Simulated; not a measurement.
# Magnons of NaNiO₂

NaNiO₂ (space group R3̄m, No. 166); a = 2.945 Å and c = 15.519 Å. Magnons computed with PBEsol with a Hubbard term (U − J = 6.0 eV on Ni, a chosen value on which the result depends), from exchange couplings between the atomic moments.

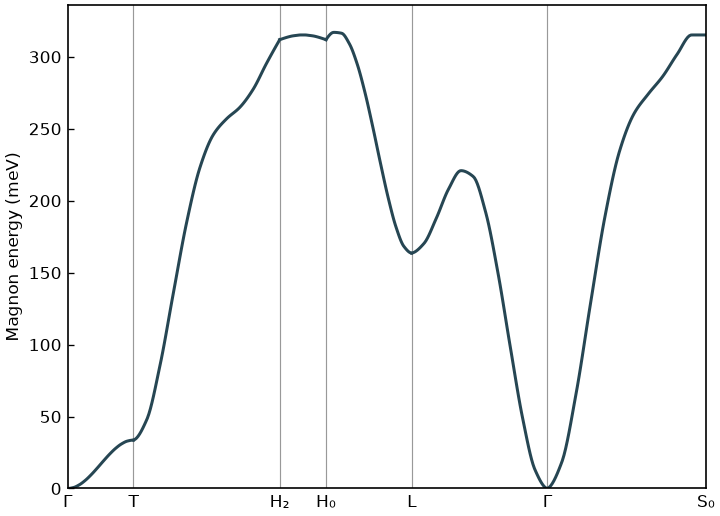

The order computed is ferromagnetic, with moments of 1.23 μB on Ni. It is the lowest of the few orders that were tried for this material, which needn't be the order found in nature. The one branch reaches up to 317.0 meV, between H₀ and L, about 9 % of the way from H₀. From Γ towards T the energy starts as the square of the wavevector, as it should in a ferromagnet. The calculation is adiabatic: no gap from magnetic anisotropy, and no damping, which in a metal can wash out the upper branches.

The run says nothing on whether this crystal structure is the stable one.

Cost of the run (SCF, exchange couplings and bands, from a saved state, PBEsol+U, spin-polarised, NaNiO2, 4 atoms, k-mesh 10×10×10, cutoff 420 eV): 1.7 min of wall time on 4 threads of Intel Xeon Platinum 8488C (Sapphire Rapids), shared host. The earlier runs whose files it reads are not counted.
